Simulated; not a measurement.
# Collinear magnetic orders of PrP

A self-consistent run ends on one state, which hangs on the start. Several orders of PrP are therefore started and their energies compared.

Calculated with an electronic-structure code; PBE with U = 6 eV on Pr f; plane-wave spin-polarised DFT, collinear, default PAW files, self-consistent single point.

In doubt: a part-filled 4f shell, where there is one, can sit in one of many states, so energies may not be the lowest and differences between runs may mislead.

### Step 1. The structure

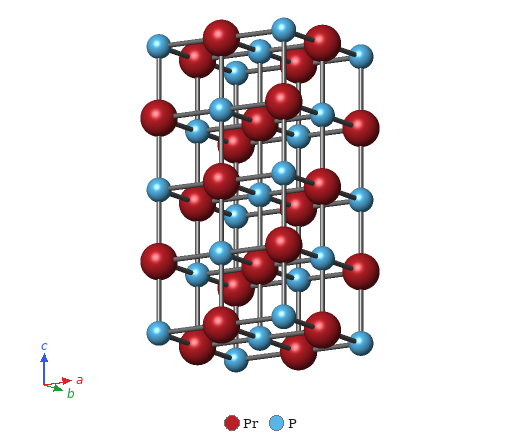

The cell as given, from a free direction (praseodymium red, phosphorus blue). 1×1×2 cells are drawn. This picture shows the conventional cell, with its axes. Some periodic images of atoms are drawn too.

### Step 2. Start 1: ferro +

A self-consistent run from these starting moments shows which magnetic state they lead to.

All moments start parallel, the simplest order.

Input file input.yaml:

```yaml
crystal:
  lattice:
    - [0.0, 2.94, 2.94]
    - [2.94, 0.0, 2.94]
    - [2.94, 2.94, 0.0]
  atoms:
    - { symbol: Pr, position: [0.5, 0.5, 0.5], spin: 2.0 }
    - { symbol: P, position: [0.0, 0.0, 0.0] }
magnetization:
  spin_polarized: true
kpoints:
  mp_grid: { grid: [14, 14, 14] }
hamiltonian:
  xc: pbe
  hubbard: { sites: [{ species: Pr, l: f, u_eff: 6.0 }] }
scf:
  occupations: { method: fermi_dirac, width: 0.05 }
  lower_state_search: "off"
checkpoint:
  write: ground.run
  compress: false
  write_wavefunctions: false
  write_every: 100000
```

Run with:

```
$ dft run input.yaml --threads 2 --pin off --max-ram 5120MiB --backend cpu --events-out ev --progress --plain --runs-dir out
```

Numbers of over 12 decimals in the logs are rounded to 6 here.

Log:

```text
Pr: projections on atomic orbitals take those of the free atom [Kr 4d10] 4f3 5s2 5p6 5d0 6s2, of charge +0.00 (hamiltonian.pseudopotentials.projection_atoms); the dataset's partial waves leave at most 1.4e-3 of an orbital's norm unspanned inside its sphere
P: projections on atomic orbitals take those of the free atom [Ne] 3s2 3p3, of charge +0.00 (hamiltonian.pseudopotentials.projection_atoms); the dataset's partial waves leave at most 1.0e-7 of an orbital's norm unspanned inside its sphere
band count auto-derived: 18, from the close of a first SCF at 14 (N_el = 18.0; filled up to band 9; 14 by the electrons, moments and atoms)
Engine: dft, aarch64-unknown-linux-gnu
Pseudopotentials: kind: paw
Pseudopotential: Pr, paw, valence charge 13, recommended cutoff 420 eV (normal), Pr.paw
Pseudopotential: P, paw, valence charge 5, recommended cutoff 420 eV (normal), P.paw
Functional definition: PBE
  parameter kappa = 0.804
  parameter beta = 0.066725
  exchange = pbe_x(kappa = kappa, mu = beta*pi^2/3)
  correlation = pbe_c(beta = beta)
Crystal: 2 atoms, lattice volume = 50.824 Å³
Basis set: ecut = 420 eV, 965 PW (Γ)
Bands: 14, of which v1, the nominal top of the filled ones, is band 9 counted from 1 (8 counted from 0)
Symmetry: 48 space group operations
Space group: Fm-3m (ITA 225), of the structure as read, at distance tolerance 3.7e-5 Å
Magnetic group: BNS 225.116 (UNI 1618), of the structure as read, at distance tolerance 3.7e-5 Å
k-points: 104 of 2744
Non-local potential: Pr, projectors of the file, l = 0: 3, l = 1: 2, l = 2: 2, l = 3: 3
Non-local potential: P, projectors of the file, l = 0: 2, l = 1: 2, l = 2: 2
PAW form: soft (Blöchl's): semilocal exchange-correlation on the pseudo side does not see the compensation charge
PAW one-centre angular grid: Pr, 590 points (default); XC on 64 Gauss nodes
PAW one-centre angular grid: P, 110 points (default); XC on 64 Gauss nodes
Initial density: superposition of atomic densities (chi_scale 0.1, normalization cell, long waves kept (reshape's long-wave potential 0.00 eV rms))
Starting moments: Σ|m| = 2 μB on 1 of 2 sites
Initial wavefunctions: pseudopotential atomic-orbital guess
Functional: x = pbe(κ = 0.804, μ = 0.219515), c = pbe(β = 0.066725)
SCF iter   1: F=—  HF=-7688.238744 eV  |F-HF|=—  |Δ(HF+E_count)|=         —  Δρ=8.93e-2 (↑2.81e-2 ↓8.93e-2)  dr2=2.34e0  dr2_m=1.46e0  M=1.705 μB ∫|m|=1.824 μB  β_m=0.30  ethr=3.10e-3  ⟨swp⟩=5.9  Hψ=15053  notcnv=0
preconditioner: auto → Kerker (q_TF=auto, 2.295 Å⁻¹)  [metal: Δε(μ)=0.001 eV  Ē_g=11.081 eV  σ=0.050 eV  W_gap=0.00  n_scr=14 (ndim 8)  ℏωp=20.8 eV  f_vac=0.000  D(μ)=12.76/eV (n_scr^D=258)]
spin=Collinear: Kerker preconditioning applied to the charge; magnetization (m = ρ↑ − ρ↓) channel mixes plain (no charge-response kernel on spin).
SCF iter   2: F=—  HF=-7688.225193 eV  |F-HF|=—  |Δ(HF+E_count)|=   1.36e-2  Δρ=7.48e-2 (↑7.48e-2 ↓6.26e-2)  dr2=2.93e-1  dr2_m=2.15e0  M=2.000 μB ∫|m|=2.239 μB  β_m=1.00  ethr=3.10e-3  ⟨swp⟩=2.5  Hψ=7953  notcnv=0  defer=18
SCF iter   3: F=—  HF=-7688.021173 eV  |F-HF|=—  |Δ(HF+E_count)|=   2.04e-1  Δρ=1.60e-2 (↑1.60e-2 ↓7.38e-3)  dr2=1.43e-1  dr2_m=2.20e-2  M=1.952 μB ∫|m|=2.177 μB  β_m=1.00  ethr=1.63e-3  ⟨swp⟩=2.9  Hψ=7958  notcnv=0  defer=31
SCF iter   4: F=—  HF=-7688.888572 eV  |F-HF|=—  |Δ(HF+E_count)|=   8.67e-1  Δρ=9.52e-3 (↑9.52e-3 ↓3.26e-3)  dr2=3.83e-2  dr2_m=7.34e-3  M=1.946 μB ∫|m|=2.152 μB  β_m=1.00  ethr=7.93e-4  ⟨swp⟩=3.5  Hψ=8167  notcnv=0  defer=87
SCF iter   5: F=—  HF=-7689.715551 eV  |F-HF|=—  |Δ(HF+E_count)|=   8.27e-1  Δρ=9.41e-3 (↑9.41e-3 ↓2.49e-3)  dr2=3.86e-2  dr2_m=1.18e-2  M=1.998 μB ∫|m|=2.238 μB  β_m=1.00  ethr=2.13e-4  ⟨swp⟩=4.1  Hψ=8171  notcnv=0  defer=131
SCF iter   6: F=—  HF=-7690.229845 eV  |F-HF|=—  |Δ(HF+E_count)|=   5.14e-1  Δρ=2.18e-2 (↑2.18e-2 ↓1.65e-3)  dr2=2.81e-1  dr2_m=5.31e-2  M=2.084 μB ∫|m|=2.381 μB  β_m=1.00  ethr=2.13e-4  ⟨swp⟩=3.3  Hψ=6021  notcnv=0  defer=139
SCF iter   7: F=—  HF=-7690.530985 eV  |F-HF|=—  |Δ(HF+E_count)|=   3.01e-1  Δρ=1.78e-2 (↑1.78e-2 ↓2.76e-3)  dr2=2.19e-1  dr2_m=3.26e-2  M=2.106 μB ∫|m|=2.424 μB  β_m=1.00  ethr=2.13e-4  ⟨swp⟩=4.0  Hψ=7730  notcnv=0  defer=140
SCF iter   8: F=—  HF=-7690.734012 eV  |F-HF|=—  |Δ(HF+E_count)|=   2.03e-1  Δρ=2.86e-2 (↑2.86e-2 ↓3.96e-3)  dr2=5.54e-1  dr2_m=8.48e-2  M=2.219 μB ∫|m|=2.538 μB  β_m=1.00  ethr=2.13e-4  ⟨swp⟩=3.0  Hψ=5712  notcnv=0  defer=143
SCF iter   9: F=—  HF=-7691.408592 eV  |F-HF|=—  |Δ(HF+E_count)|=   6.75e-1  Δρ=8.62e-2 (↑8.62e-2 ↓1.29e-2)  dr2=5.09e0  dr2_m=7.66e-1  M=2.737 μB ∫|m|=2.947 μB  β_m=1.00  ethr=2.13e-4  ⟨swp⟩=4.3  Hψ=8725  notcnv=0  defer=131
SCF iter  10: F=—  HF=-7691.294472 eV  |F-HF|=—  |Δ(HF+E_count)|=   1.14e-1  Δρ=7.26e-2 (↑7.26e-2 ↓1.53e-2)  dr2=3.89e0  dr2_m=5.16e-1  M=2.744 μB ∫|m|=2.921 μB  β_m=1.00  ethr=2.13e-4  ⟨swp⟩=3.9  Hψ=8582  notcnv=0  defer=146
[...]
spin-set hold released at iteration 15 (site moments' squared step at or under half its running peak, from the soft ceiling on): the magnetisation degrees of freedom join the quasi-Newton model from the next iteration; the mixer history was flushed
[...]
SCF iter  17: F=—  HF=-7690.844688 eV  |F-HF|=—  |Δ(HF+E_count)|=   8.98e-2  Δρ=1.79e-2 (↑1.79e-2 ↓3.90e-3)  dr2=1.89e-1  dr2_m=4.13e-2  M=2.064 μB ∫|m|=2.411 μB  β_m=0.43  ethr=1.33e-4  ⟨swp⟩=2.4  Hψ=4643  notcnv=0  defer=171
SCF iter  18: F=—  HF=-7690.862472 eV  |F-HF|=—  |Δ(HF+E_count)|=   1.78e-2  Δρ=3.61e-3 (↑3.61e-3 ↓1.07e-3)  dr2=1.25e-2  dr2_m=1.06e-3  M=2.095 μB ∫|m|=2.453 μB  β_m=0.67  ethr=1.33e-4  ⟨swp⟩=4.8  Hψ=7883  notcnv=0  defer=183
SCF iter  19: F=—  HF=-7690.860485 eV  |F-HF|=—  |Δ(HF+E_count)|=   1.99e-3  Δρ=5.20e-4 (↑5.20e-4 ↓2.85e-4)  dr2=1.39e-4  dr2_m=4.28e-5  M=2.111 μB ∫|m|=2.473 μB  β_m=0.83  ethr=6.94e-5  ⟨swp⟩=3.4  Hψ=6145  notcnv=0  defer=175
SCF iter  20: F=—  HF=-7690.860548 eV  |F-HF|=—  |Δ(HF+E_count)|=   6.25e-5  Δρ=8.07e-4 (↑8.07e-4 ↓1.39e-4)  dr2=3.16e-4  dr2_m=7.95e-5  M=2.115 μB ∫|m|=2.478 μB  β_m=0.83  ethr=7.74e-7  ⟨swp⟩=2.4  Hψ=4766  notcnv=0  defer=168
SCF iter  21: F=—  HF=-7690.860534 eV  |F-HF|=—  |Δ(HF+E_count)|=   1.32e-5  Δρ=1.10e-4 (↑1.10e-4 ↓2.29e-5)  dr2=7.78e-6  dr2_m=1.50e-6  M=2.111 μB ∫|m|=2.475 μB  β_m=0.92  ethr=7.74e-7  ⟨swp⟩=2.1  Hψ=5242  notcnv=0  defer=169
SCF iter  22: F=—  HF=-7690.860535 eV  |F-HF|=—  |Δ(HF+E_count)|=   3.75e-7  Δρ=3.60e-5 (↑3.60e-5 ↓7.81e-6)  dr2=8.81e-7  dr2_m=1.58e-7  M=2.111 μB ∫|m|=2.476 μB  β_m=0.96  ethr=4.32e-8  ⟨swp⟩=1.3  Hψ=2959  notcnv=0  defer=168
SCF iter  23: F=-7690.860535 eV  HF=-7690.860535 eV  |F-HF|=2.49e-9  |Δ(HF+E_count)|=   1.39e-8  Δρ=1.57e-6 (↑1.57e-6 ↓1.48e-6)  dr2=5.17e-9  dr2_m=8.53e-11  M=2.111 μB ∫|m|=2.476 μB  ethr=5.56e-10  ⟨swp⟩=6.3  Hψ=15834  notcnv=0
SCF 1, on 14 bands, converged in 23 iterations: F = -7690.860535 eV; the run's SCF on all bands comes behind
  greatest PAW one-centre occupation: 0.992 electrons in one spin orbital (limit 2), on the Pr atom at site 0 (counted from 0), in its partial waves of l = 0
The result of the SCF on 14 bands, without forces or a stress, told ahead of the SCF on all bands, whose result is the run's:
SCF converged after 23 iterations
Magnetization: 2.1114 μB (10.0557 up, 7.9443 down)
Absolute magnetization: 2.4750 μB (∫|ρ↑−ρ↓|, with the PAW one-centre terms)
Spin contamination: 0.2250 ħ² per cell (⟨S²⟩ above its minimum at these occupations)
Per-site moments (μB) at R_I (Å): [(2.213709, 1.21275), (-0.158514, 1.21275)]
Free energy (F): -7690.860535 eV
Harris-Foulkes:  -7690.860535 eV  (|F-HF|=2.49e-9)
Internal energy: -7690.828486 eV  (E = F + TS)
E sigma→0 (E₀):  -7690.844510 eV
Entropy (-TS):   -0.032049 eV (-16.024 meV/atom)
Fermi energy:    9.850272 eV
--- Per-component energies (eV) ---
  E_band       = -15.184749
  E_kinetic    = 411.497549
  E_local      = -679.213761  (includes V_loc(G=0)·N_el)
  E_nonlocal   = 102.464385
  E_hartree    = 235.293629
  E_xc         = -284.224865
  E_vxc        = -304.999734  (∫ρ·V_xc dr)
  E_hubbard    = 1.675323  (on-site DFT+U / exact-exchange correction)
  E_vhub       = -3.874010  (the Hubbard potential's part of the band-sum identity)
  E_paw        = -6215.745487  (= ΣΔE_a)
  E_vpaw       = -11.647286  (= ΣTr[D̂ρ^β])
  E_aug_tail   = 0.000003  (compensation charges beyond the density's cutoff)
  E_ewald      = -1262.575263
  E_smearing   = -0.032049  (= −TS)
  E_closure    = 0.000000  (closes the sum)
  Σ components = -7690.860535   (vs F -7690.860535, Δ=0.00e0)
--- Band table (eV; the first three rows and the last of 208) ---
  k-point 0 ↑: bands = [... 5 lower, 8.7510, 8.7510, 8.7510, 11.7822, 11.7822, 11.7822, 11.7987, 11.7987, ... 1 higher]
  k-point 1 ↑: bands = [... 5 lower, 8.6754, 8.7329, 8.7329, 11.1668, 11.2919, 11.2919, 11.9673, 11.9673, ... 1 higher]
  k-point 2 ↑: bands = [... 5 lower, 8.4365, 8.6772, 8.6772, 10.5542, 10.7291, 10.7291, 12.2249, 12.2249, ... 1 higher]
  k-point 103 ↓: bands = [... 5 lower, 8.2936, 8.7571, 8.8378, 12.6168, 13.7505, 15.3608, 15.6729, 15.7286, ... 1 higher]
Bands: 18, of which v1, the nominal top of the filled ones, is band 9 counted from 1 (8 counted from 0)
Initial density: handed on by an earlier stage of this run
Starting moments: Σ|m| = 2 μB on 1 of 2 sites; this step starts from the density that it was given
iter 1 solved again at ethr=5.93e-9 eV; its pass at ethr=3.10e-3 eV (dr2=1.07e-6 eV) is discarded
SCF iter   1: F=—  HF=-7690.860534 eV  |F-HF|=—  |Δ(HF+E_count)|=         —  Δρ=1.54e-6 (↑1.54e-6 ↓1.48e-6)  dr2=5.13e-9  dr2_m=7.97e-11  M=2.111 μB ∫|m|=2.476 μB  β_m=0.30  ethr=5.93e-9  ⟨swp⟩=5.0  Hψ=33502  notcnv=0
preconditioner: auto → Kerker (q_TF=auto, 2.295 Å⁻¹)  [metal: Δε(μ)=0.006 eV  Ē_g=12.453 eV  σ=0.050 eV  W_gap=0.03  n_scr=14 (ndim 8)  ℏωp=20.8 eV  f_vac=0.000  D(μ)=3.73/eV (n_scr^D=50)]
spin=Collinear: Kerker preconditioning applied to the charge; magnetization (m = ρ↑ − ρ↓) channel mixes plain (no charge-response kernel on spin).
SCF iter   2: F=-7690.860535 eV  HF=-7690.860535 eV  |F-HF|=1.85e-9  |Δ(HF+E_count)|=   4.55e-7  Δρ=1.30e-6 (↑1.30e-6 ↓1.26e-6)  dr2=3.84e-9  dr2_m=8.42e-11  M=2.111 μB ∫|m|=2.476 μB  ethr=2.85e-11  ⟨swp⟩=5.6  Hψ=12624  notcnv=0
SCF 2 converged in 2 iterations: F = -7690.860535 eV  dr2 = 3.84e-9
SCF converged after 25 iterations (23 of them on 14 bands)
Magnetization: 2.1114 μB (10.0557 up, 7.9443 down)
Absolute magnetization: 2.4750 μB (∫|ρ↑−ρ↓|, with the PAW one-centre terms)
Spin contamination: 0.2250 ħ² per cell (⟨S²⟩ above its minimum at these occupations)
Per-site moments (μB) at R_I (Å): [(2.213720, 1.21275), (-0.158514, 1.21275)]
Free energy (F): -7690.860535 eV
Harris-Foulkes:  -7690.860535 eV  (|F-HF|=1.85e-9)
Internal energy: -7690.828486 eV  (E = F + TS)
E sigma→0 (E₀):  -7690.844511 eV
Entropy (-TS):   -0.032048 eV (-16.024 meV/atom)
Fermi energy:    9.850252 eV
--- Per-component energies (eV) ---
  E_band       = -15.184918
  E_kinetic    = 411.497577
  E_local      = -679.214962  (includes V_loc(G=0)·N_el)
  E_nonlocal   = 102.465018
  E_hartree    = 235.294438
  E_xc         = -284.224798
  E_vxc        = -304.999643  (∫ρ·V_xc dr)
  E_hubbard    = 1.675304  (on-site DFT+U / exact-exchange correction)
  E_vhub       = -3.874032  (the Hubbard potential's part of the band-sum identity)
  E_paw        = -6215.745803  (= ΣΔE_a)
  E_vpaw       = -11.647656  (= ΣTr[D̂ρ^β])
  E_aug_tail   = 0.000003  (compensation charges beyond the density's cutoff)
  E_ewald      = -1262.575263
  E_smearing   = -0.032048  (= −TS)
  E_closure    = -0.000000  (closes the sum)
  Σ components = -7690.860535   (vs F -7690.860535, Δ=0.00e0)
--- Band table (eV; the first three rows and the last of 208) ---
  k-point 0 ↑: bands = [... 5 lower, 8.7510, 8.7510, 8.7510, 11.7822, 11.7822, 11.7822, 11.7987, 11.7987, ... 5 higher]
  k-point 1 ↑: bands = [... 5 lower, 8.6753, 8.7329, 8.7329, 11.1668, 11.2919, 11.2919, 11.9673, 11.9673, ... 5 higher]
  k-point 2 ↑: bands = [... 5 lower, 8.4365, 8.6772, 8.6772, 10.5542, 10.7291, 10.7291, 12.2249, 12.2249, ... 5 higher]
  k-point 103 ↓: bands = [... 5 lower, 8.2936, 8.7571, 8.8378, 12.6168, 13.7505, 15.3608, 15.6728, 15.7285, ... 5 higher]
Occupation matrices written to <dir>
```

Elapsed: 16 s, on 2 threads of Arm Neoverse V2, shared host; peak memory 0.47 GiB; 31 s of CPU time.

Site moment by atom:

| atom | site moment (μB) |
| --- | --- |
| Pr1 | 2.21 |
| P2 | -0.16 |

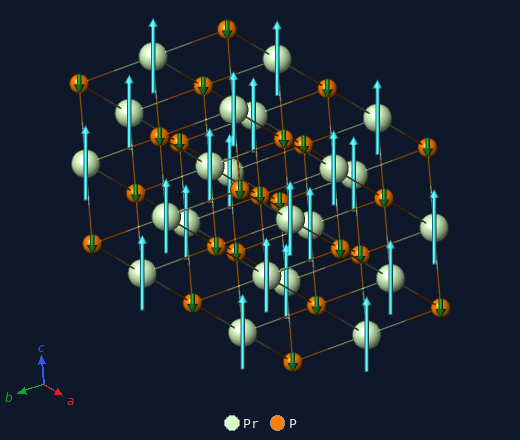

Site moment as arrows, the longest 2.21 μB. Up and down stand for the sign. Arrows give size and sign along the axis of quantisation, drawn up and down the page. Each arrow also spans its atom, so small moments look longer than they are. The two directions have two colours. 2×1×1 conventional cells are drawn. Some periodic images of atoms are drawn too.

The run ends ferromagnetic, with moments up to 2.21 μB.

### Step 3. Run 2 (antiferro q=(0,0,1/2) +−)

Wavevectors q are in fractions of the reciprocal vectors of the first cell as typed.

Opposed moments come next; the k mesh has the same density, so that energies compare.

This order needs a doubled cell of 4 atoms.

input.yaml, the sections that differ from step 2:

```yaml
crystal:
  lattice:
    - [0.0, 2.94, 2.94]
    - [2.94, 0.0, 2.94]
    - [5.88, 5.88, 0.0]
  atoms:
    - { symbol: Pr, position: [0.5, 0.5, 0.25], spin: 2.0 }
    - { symbol: Pr, position: [0.5, 0.5, 0.75], spin: -2.0 }
    - { symbol: P, position: [0.0, 0.0, 0.0] }
    - { symbol: P, position: [0.0, 0.0, 0.5] }
kpoints:
  mp_grid: { grid: [14, 14, 7] }
# magnetization, hamiltonian, scf, checkpoint: as in step 2
```

Log:

```text
[...]
Crystal: 4 atoms, lattice volume = 101.649 Å³
Basis set: ecut = 420 eV, 1943 PW (Γ)
Bands: 24, of which v1, the nominal top of the filled ones, is band 18 counted from 1 (17 counted from 0)
Symmetry: 12 space group operations
[...]
k-points: 144 of 1372
[...]
Starting moments: Σ|m| = 4 μB on 2 of 4 sites
Starting magnetic order: antiferromagnet; a translation exchanges its spin sublattices: spin-degenerate at every k-point
[...]
SCF iter   1: F=—  HF=-15376.434792 eV  |F-HF|=—  |Δ(HF+E_count)|=         —  Δρ=6.64e-2 (↑6.64e-2 ↓6.64e-2)  dr2=4.43e0  dr2_m=2.99e0  M=0.000 μB ∫|m|=3.478 μB  β_m=0.30  ethr=3.10e-3  ⟨swp⟩=9.2  Hψ=18599  notcnv=0
[...]
SCF iter  10: F=—  HF=-15384.672924 eV  |F-HF|=—  |Δ(HF+E_count)|=   6.26e-2  Δρ=2.94e-4 (↑2.94e-4 ↓2.94e-4)  dr2=1.83e-4  dr2_m=1.28e-5  M=0.000 μB ∫|m|=4.176 μB  β_m=0.30  ethr=1.59e-6  ⟨swp⟩=3.5  Hψ=7194  notcnv=0  defer=170
[...]
spin-set hold released at iteration 10 (site moments contracting): the magnetisation degrees of freedom join the quasi-Newton model from the next iteration; the mixer history was flushed
SCF iter  11: F=—  HF=-15384.704537 eV  |F-HF|=—  |Δ(HF+E_count)|=   3.16e-2  Δρ=2.42e-4 (↑2.42e-4 ↓2.42e-4)  dr2=1.00e-4  dr2_m=1.20e-5  M=0.000 μB ∫|m|=4.175 μB  β_m=0.65  ethr=5.09e-7  ⟨swp⟩=2.6  Hψ=6701  notcnv=0  defer=169
[...]
SCF iter  18: F=-15384.739747 eV  HF=-15384.739747 eV  |F-HF|=2.20e-10  |Δ(HF+E_count)|=   6.11e-8  Δρ=1.88e-6 (↑1.88e-6 ↓1.88e-6)  dr2=2.30e-8  dr2_m=1.93e-10  M=0.000 μB ∫|m|=4.171 μB  ethr=2.78e-10  ⟨swp⟩=15.2  Hψ=24667  notcnv=0
SCF 1, on 24 bands, converged in 18 iterations: F = -15384.739747 eV; the run's SCF on all bands comes behind
[...]
SCF converged after 18 iterations
Magnetization: 0.0000 μB (18.0000 up, 18.0000 down)
Absolute magnetization: 4.1659 μB (∫|ρ↑−ρ↓|, with the PAW one-centre terms)
[...]
Per-site moments (μB) at R_I (Å): [(1.967549, 1.21275), (-1.967549, 1.21275), (1.2921256605934336e-17, 1.21275), (-9.620203826058457e-18, 1.21275)]
Free energy (F): -15384.739747 eV
[...]
Internal energy: -15384.735190 eV  (E = F + TS)
E sigma→0 (E₀):  -15384.737468 eV
Entropy (-TS):   -0.004557 eV (-1.139 meV/atom)
Fermi energy:    10.366174 eV
[...]
--- Band table (eV; the first three rows and the last of 288) ---
  k-point 0 ↑: bands = [... 14 lower, 8.2253, 10.4901, 10.8711, 10.8711, 11.6625, 11.6625, 11.7426, 12.4373, ... 2 higher]
  k-point 1 ↑: bands = [... 14 lower, 8.3005, 10.1293, 10.5238, 10.5238, 11.8037, 11.8037, 11.8534, 12.4514, ... 2 higher]
  k-point 2 ↑: bands = [... 14 lower, 8.5171, 9.3937, 9.9415, 9.9415, 11.9961, 12.0762, 12.0762, 12.4579, ... 2 higher]
  k-point 143 ↓: bands = [... 14 lower, 8.6540, 8.6839, 8.7417, 8.7689, 12.3974, 12.5317, 12.9529, 12.9915, ... 2 higher]
Bands: 35, of which v1, the nominal top of the filled ones, is band 18 counted from 1 (17 counted from 0)
[...]
SCF iter   2: F=-15384.739747 eV  HF=-15384.739747 eV  |F-HF|=1.65e-9  |Δ(HF+E_count)|=   7.84e-7  Δρ=1.51e-6 (↑1.51e-6 ↓1.51e-6)  dr2=1.54e-8  dr2_m=6.29e-11  M=0.000 μB ∫|m|=4.171 μB  ethr=6.31e-11  ⟨swp⟩=6.8  Hψ=19799  notcnv=0
SCF 2 converged in 2 iterations: F = -15384.739747 eV  dr2 = 1.54e-8
SCF converged after 20 iterations (18 of them on 24 bands)
Magnetization: 0.0000 μB (18.0000 up, 18.0000 down)
Absolute magnetization: 4.1659 μB (∫|ρ↑−ρ↓|, with the PAW one-centre terms)
[...]
Per-site moments (μB) at R_I (Å): [(1.967550, 1.21275), (-1.967550, 1.21275), (2.881876807365311e-17, 1.21275), (-2.5517764324344858e-17, 1.21275)]
Free energy (F): -15384.739747 eV
[...]
Internal energy: -15384.735190 eV  (E = F + TS)
E sigma→0 (E₀):  -15384.737468 eV
Entropy (-TS):   -0.004557 eV (-1.139 meV/atom)
Fermi energy:    10.366168 eV
[...]
--- Band table (eV; the first three rows and the last of 288) ---
  k-point 0 ↑: bands = [... 14 lower, 8.2253, 10.4901, 10.8711, 10.8711, 11.6625, 11.6625, 11.7426, 12.4373, ... 13 higher]
  k-point 1 ↑: bands = [... 14 lower, 8.3005, 10.1293, 10.5238, 10.5238, 11.8037, 11.8037, 11.8534, 12.4514, ... 13 higher]
  k-point 2 ↑: bands = [... 14 lower, 8.5171, 9.3937, 9.9415, 9.9415, 11.9961, 12.0762, 12.0762, 12.4578, ... 13 higher]
  k-point 143 ↓: bands = [... 14 lower, 8.6540, 8.6839, 8.7417, 8.7688, 12.3974, 12.5316, 12.9529, 12.9915, ... 13 higher]
Occupation matrices written to <dir>
```

Wall time 40 s (2 threads); peak memory 1.1 GiB; 79 s of CPU time.

(Part 1 of 2 ends here.)

[Logs and program files are shortened in this print: banners, set-up blocks, solver, clock and traceback lines can be left out without a mark of their own.]

[Logs are printed without paths, hosts, clocks, repeated set-up lines and the standing remarks that a program may print on its own settings, such as how far it seeks lower states.]

[Hosts, paths, dates, database ids (printed as entryN), source tags and the programs' standing remarks are cut or masked in the printed files.]

[Where a cell is said to come from a database of computed structures, the database is the Materials Project.]
